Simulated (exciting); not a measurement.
# The La L₃ absorption edge of LaN, electron and core hole interacting

LaN, tetragonal, space group P4/nmm (No. 129), a = 4.458 Å and c = 3.756 Å. The absorbing La atom has four N at 2.44 Å as nearest neighbours. The La L₃ edge comes from the Bethe–Salpeter equation on LDA bands in exciting, an all-electron program, with 51 empty bands on 3 × 3 × 4 k-points and a Lorentzian half width of 1.71 eV. One curve leaves out the interaction between the excited electron and the core hole.

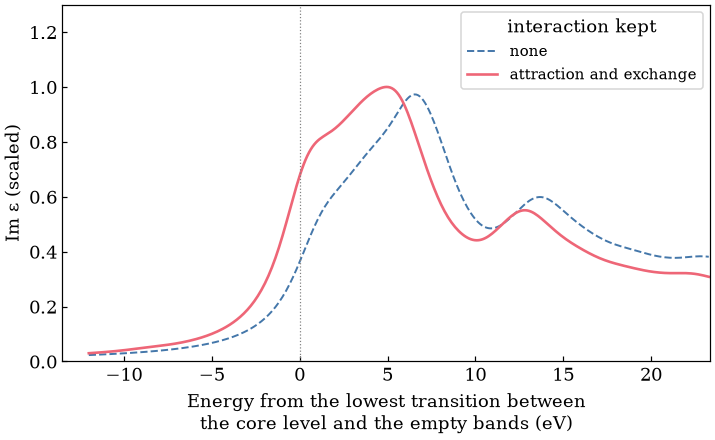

In the range drawn the curve without any interaction is highest at 6.6 eV, the one with the full interaction at 4.9 eV. Of the absorption drawn, the part below 3 eV rises from 19 to 28 %: the attraction between the electron and the hole moves weight down. The first bright line lies 0.2 eV below the plot's zero, too little on such a mesh to tell whether the core hole binds the electron. On 36 k-points such energies aren't converged. Leaving out the exchange part of the interaction changes the curve by at most 1 % of its height. Fine structure above the first lines is partly a ripple of the mesh. The computed onset is no measured edge energy, so only energy differences are shown. This is not the usual form of LaN, which has the space group Fm3̄m.

Measured cost of this study's runs, whether or not they are used above (exciting, LDA, LAPW, LaN, 4 atoms), on shared hosts:

| run | k-mesh | empty bands | hardware | runs | wall time |
| --- | --- | --- | --- | --- | --- |
| SCF | 4×4×4 | – | 2 MPI ranks of Arm Neoverse V2 | 2 | 40 to 52 s each |
| core-level BSE | 3×3×4 | 51 | 2 MPI ranks of Arm Neoverse V2 | 1 | 40 min |
| independent-particle core spectrum, from stored matrix elements | 3×3×4 | 51 | 2 threads of Arm Neoverse V2 | 1 | 3 s |
| core-level BSE without exchange, from stored matrix elements | 3×3×4 | 51 | 2 threads of Arm Neoverse V2 | 1 | 4.8 min |

Each time is that of one step. Some steps read the files of earlier runs, which need not all be listed here.
